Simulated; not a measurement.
# Collinear magnetic orders of EuAl2Ge2, part 2 of 2

Does EuAl2Ge2 prefer parallel or opposed moments?

Plane-wave spin-polarised DFT; first run at PBEsol with U = 6 eV on Eu f; each input names its own settings.

So far. Step 2 (Start 1: ferro +): The run ends ferromagnetic, with moments up to 6.90 μB.

## 3. Run 2 (antiferro q=(0,1/2,0) +−)

Level of this step: PBEsol with U = 6 eV on Eu f; plane-wave spin-polarised DFT, collinear, default PAW files, self-consistent single point.

Wavevectors q are in fractions of the reciprocal vectors of the first cell as typed.

Opposed moments come next; the k mesh has the same density, so that energies compare.

The cell is doubled to 10 atoms to hold this order.

input.yaml reads:

```yaml
crystal:
  lattice:
    - [4.214, 0.0, 0.0]
    - [-4.214, 7.298862103, 0.0]
    - [0.0, 0.0, 7.32]
  atoms:
    - { symbol: Eu, position: [0.0, 0.0, 0.0], spin: 7.0 }
    - { symbol: Eu, position: [0.0, 0.5, 0.0], spin: -7.0 }
    - { symbol: Al, position: [0.3333333333, 0.3333333334, 0.6383] }
    - { symbol: Al, position: [0.3333333333, 0.8333333333, 0.6383] }
    - { symbol: Al, position: [0.6666666667, 0.1666666666, 0.3617] }
    - { symbol: Al, position: [0.6666666667, 0.6666666666, 0.3617] }
    - { symbol: Ge, position: [0.3333333333, 0.3333333334, 0.2684] }
    - { symbol: Ge, position: [0.3333333333, 0.8333333333, 0.2684] }
    - { symbol: Ge, position: [0.6666666667, 0.1666666666, 0.7316] }
    - { symbol: Ge, position: [0.6666666667, 0.6666666666, 0.7316] }
magnetization:
  spin_polarized: true
kpoints:
  mp_grid: { grid: [10, 5, 6] }
hamiltonian:
  xc: pbesol
  hubbard:
    sites: [{ species: Eu, l: f, u_eff: 6.0 }]
    projectors: ortho-atomic
scf:
  occupations: { method: fermi_dirac, width: 0.15 }
  lower_state_search: "off"
checkpoint:
  write: ground.run
  compress: false
  write_wavefunctions: false
  write_every: 100000
```

Launch:

```bash
$ dft run input.yaml --threads 4 --pin off --max-ram 8192MiB --backend cpu --events-out ev --progress --plain --runs-dir out
```

Numbers of over 12 decimals in the logs are rounded to 6 here.

The program printed:

```text
[...]
Crystal: 10 atoms, lattice volume = 225.144 Å³
Basis set: ecut = 420 eV, 4415 PW (Γ)
Bands: 70, of which v1, the nominal top of the filled ones, is band 51 counted from 1 (50 counted from 0)
Symmetry: 4 space group operations
[...]
k-points: 96 of 300
[...]
Starting moments: Σ|m| = 14 μB on 2 of 10 sites
Starting magnetic order: antiferromagnet; a translation exchanges its spin sublattices: spin-degenerate at every k-point
[...]
WARN: the translation (0, 0.5, 0) carries every atom to within crystal.symmetry.tolerance of an atom of its element with the starting moment reversed, but both spin channels are solved: site 2 translated lies 7.07e-11 (fractional; 3.65e-10 Å) from site 3 (counted from 0 in this solve's list of atoms, which can differ from the deck's where the deck declares a space group, asks for a supercell or sets defects), and one [...]
SCF iter   1: F=—  HF=-36442.005507 eV  |F-HF|=—  |Δ(HF+E_count)|=         —  Δρ=1.72e-1 (↑1.72e-1 ↓1.72e-1)  dr2=8.57e0  dr2_m=5.93e1  M=-0.000 μB ∫|m|=14.917 μB  β_m=1.00  ethr=3.10e-3  ⟨swp⟩=6.4  Hψ=57555  notcnv=0  defer=3
[...]
SCF iter  11: F=—  HF=-36444.731570 eV  |F-HF|=—  |Δ(HF+E_count)|=   2.90e-2  Δρ=2.35e-4 (↑2.35e-4 ↓2.35e-4)  dr2=1.50e-5  dr2_m=1.09e-4  M=0.000 μB ∫|m|=14.327 μB  β_m=0.30  ethr=4.41e-7  ⟨swp⟩=2.0  Hψ=22819  notcnv=0  defer=393
[...]
spin-set hold released at iteration 11 (site moments contracting): the magnetisation degrees of freedom join the quasi-Newton model from the next iteration; the mixer history was flushed
SCF iter  12: F=—  HF=-36444.746066 eV  |F-HF|=—  |Δ(HF+E_count)|=   1.45e-2  Δρ=2.02e-4 (↑2.02e-4 ↓2.02e-4)  dr2=2.26e-5  dr2_m=8.15e-5  M=0.000 μB ∫|m|=14.327 μB  β_m=0.65  ethr=1.47e-8  ⟨swp⟩=3.0  Hψ=30525  notcnv=0  defer=393
[...]
SCF iter  16: F=-36444.760990 eV  HF=-36444.760991 eV  |F-HF|=9.94e-8  |Δ(HF+E_count)|=   1.13e-7  Δρ=2.18e-6 (↑2.17e-6 ↓2.18e-6)  dr2=5.69e-8  dr2_m=8.04e-10  M=-0.000 μB ∫|m|=14.324 μB  ethr=9.80e-11  ⟨swp⟩=17.0  Hψ=84067  notcnv=0
SCF 1, on 70 bands, converged in 16 iterations: F = -36444.760990 eV; the run's SCF on all bands comes behind
[...]
SCF converged after 16 iterations
Magnetization: -0.0000 μB (51.0000 up, 51.0000 down)
Absolute magnetization: 14.3266 μB (∫|ρ↑−ρ↓|, with the PAW one-centre terms)
[...]
Per-site moments (μB) at R_I (Å): [(6.900341, 1.289962), (-6.900341, 1.289962), (-0.00133565, 1.042385), (0.00133565, 1.042385), (0.00133565, 1.042385), (-0.00133565, 1.042385), (0.00288506, 1.042385), (-0.00288506, 1.042385), (-0.00288506, 1.042385), (0.00288506, 1.042385)]
Free energy (F): -36444.760990 eV
[...]
Internal energy: -36444.636862 eV  (E = F + TS)
E sigma→0 (E₀):  -36444.698926 eV
Entropy (-TS):   -0.124129 eV (-12.413 meV/atom)
Fermi energy:    8.886680 eV
[...]
--- Band table (eV; the first three rows and the last of 192) ---
  k-point 0 ↑: bands = [... 47 lower, 7.5153, 8.6397, 8.9110, 9.1683, 9.1722, 9.7125, 10.0296, 10.8083, ... 15 higher]
  k-point 1 ↑: bands = [... 47 lower, 7.6423, 8.4352, 8.7219, 8.9744, 8.9748, 9.1475, 10.6365, 10.7146, ... 15 higher]
  k-point 2 ↑: bands = [... 47 lower, 7.8423, 7.9424, 8.5784, 8.5801, 8.9085, 9.1130, 10.0256, 10.5451, ... 15 higher]
  k-point 95 ↓: bands = [... 47 lower, 7.1622, 7.1904, 7.4504, 7.4764, 10.6501, 10.7179, 10.8699, 10.9574, ... 15 higher]
Bands: 72, of which v1, the nominal top of the filled ones, is band 51 counted from 1 (50 counted from 0)
[...]
the translation (0, 0.5, 0) carries every atom to within crystal.symmetry.tolerance of an atom of its element with the starting moment reversed, but both spin channels are solved: site 2 translated lies 7.07e-11 (fractional; 3.65e-10 Å) from site 3 (counted from 0 in this solve's list of atoms, which can differ from the deck's where the deck declares a space group, asks for a supercell or sets defects), and one chann [...]
[...]
SCF iter   3: F=-36444.760990 eV  HF=-36444.760990 eV  |F-HF|=9.55e-9  |Δ(HF+E_count)|=   2.74e-9  Δρ=7.47e-7 (↑7.47e-7 ↓7.44e-7)  dr2=1.79e-8  dr2_m=1.40e-10  M=0.000 μB ∫|m|=14.324 μB  ethr=3.19e-11  ⟨swp⟩=1.1  Hψ=36710  notcnv=0
SCF 2 converged in 3 iterations: F = -36444.760990 eV  dr2 = 1.79e-8
SCF converged after 19 iterations (16 of them on 70 bands)
Magnetization: 0.0000 μB (51.0000 up, 51.0000 down)
Absolute magnetization: 14.3266 μB (∫|ρ↑−ρ↓|, with the PAW one-centre terms)
[...]
Per-site moments (μB) at R_I (Å): [(6.900344, 1.289962), (-6.900344, 1.289962), (-0.00133565, 1.042385), (0.00133565, 1.042385), (0.00133565, 1.042385), (-0.00133565, 1.042385), (0.00288525, 1.042385), (-0.00288524, 1.042385), (-0.00288524, 1.042385), (0.00288525, 1.042385)]
Free energy (F): -36444.760990 eV
[...]
Internal energy: -36444.636863 eV  (E = F + TS)
E sigma→0 (E₀):  -36444.698927 eV
Entropy (-TS):   -0.124128 eV (-12.413 meV/atom)
Fermi energy:    8.886666 eV
[...]
--- Band table (eV; the first three rows and the last of 192) ---
  k-point 0 ↑: bands = [... 47 lower, 7.5153, 8.6396, 8.9110, 9.1683, 9.1722, 9.7125, 10.0296, 10.8083, ... 17 higher]
  k-point 1 ↑: bands = [... 47 lower, 7.6423, 8.4352, 8.7219, 8.9744, 8.9748, 9.1475, 10.6365, 10.7145, ... 17 higher]
  k-point 2 ↑: bands = [... 47 lower, 7.8423, 7.9424, 8.5784, 8.5801, 8.9085, 9.1130, 10.0256, 10.5451, ... 17 higher]
  k-point 95 ↓: bands = [... 47 lower, 7.1621, 7.1903, 7.4504, 7.4763, 10.6501, 10.7179, 10.8699, 10.9574, ... 17 higher]
Occupation matrices written to <dir>
```

Run time: 2.6 min. Hardware: 4 threads of Arm Neoverse V1, shared host; peak memory 2.7 GiB.

Site moment by atom:

| atom | site moment (μB) |
| --- | --- |
| Eu1 | 6.90 |
| Eu2 | -6.90 |
| Al3 | 0.00 |
| Al4 | 0.00 |
| Al5 | 0.00 |
| Al6 | 0.00 |
| Ge7 | 0.00 |
| Ge8 | 0.00 |
| Ge9 | 0.00 |
| Ge10 | 0.00 |

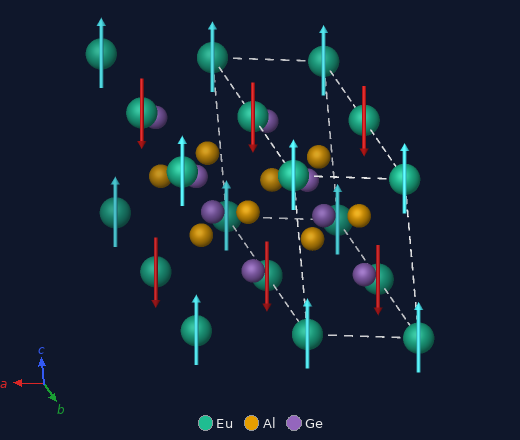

Site moment as arrows, the longest 6.90 μB. Up and down stand for the sign. Arrows give size and sign along the axis of quantisation, drawn up and down the page. The two directions have two colours. 2×1×1 cells are drawn. Some periodic images of atoms are drawn too.

The run ends antiferromagnetic, with moments up to 6.90 μB, 0.479 meV an atom above the first run in free energy.

## 4. Energies of the orders

Lowest of the starts tried; no proof of the ground state. Ranking, by row:

| typed order | final state | order kept | energy over the lowest (meV an atom) | energy (meV a magnetic atom) | largest moment (μB) | net moment (μB a cell) | atoms |
| --- | --- | --- | --- | --- | --- | --- | --- |
| ferro + | ferromagnetic | yes | 0 | 0 | 6.898 | 7.018 | 5 |
| antiferro q=(0,1/2,0) +- | antiferromagnetic | yes | 0.479 | 2.397 | 6.9 | 0 | 10 |

## 5. Summary of results

| Property | Result |
| --- | --- |
| lowest state found | ferromagnetic (typed ferro +) |
| largest site moment in that state | 6.90 μB |
| net moment a cell in that state | 7.02 μB |
| next state | antiferromagnetic, 2.40 meV a magnetic atom higher |

In words: Of the runs that finished, the ferromagnetic state from the start «ferro +» lies lowest, with moments up to 6.90 μB, 2.4 meV a magnetic atom below the next, an antiferromagnetic state. The moments on Eu change by no more than 1 % between the orders, so they keep their size. A coupling run on the lowest state with moments reads a negative rotation (-2.7 meV a cell at q = (0.00, 0.00, -0.50) of its cell, a point of a coarse mesh), so another order, collinear or not, may lie lower; for orders in the ranking the self-consistent energies outweigh this reading.

To bear in mind: Only free energies at a smearing of 0.15 eV are compared; with states at the Fermi level the differences shift at zero width. Only 2 distinct collinear end states were compared; further patterns, canted and longer-period orders are not in the ranking. Computed site moments are spin alone, and a bulk measurement is set against the net moment of the parallel state; measured ones hold the orbital part as well. The cell is a database entry; whether it is the phase that this substance takes at low temperature was not checked, so the results belong to this structure alone. The program's own search for lower states was off in the run that this rests on. The 4f shell is half filled, so it carries no orbital moment to first order.

Comparison with the measured values:

```
                                     quantity  measured  PBEsol with U = 6 eV on Eu f
moment (net of the parallel state, a Eu) (μB)         7                 7.02 (+0.2 %)
```

Measured values from arxiv:2301.09613 (2023).

How well it matches: The moment is off by +0.2 %. No cell relaxation is part of this session.

[Logs and program files are shortened in this print: banners, set-up blocks, solver, clock and traceback lines can be left out without a mark of their own.]

[Logs are printed without paths, hosts, clocks, repeated set-up lines and the standing remarks that a program may print on its own settings, such as how far it seeks lower states.]

[Hosts, paths, dates, database ids (printed as entryN), source tags and the programs' standing remarks are cut or masked in the printed files.]

[Where a cell is said to come from a database of computed structures, the database is the Materials Project.]
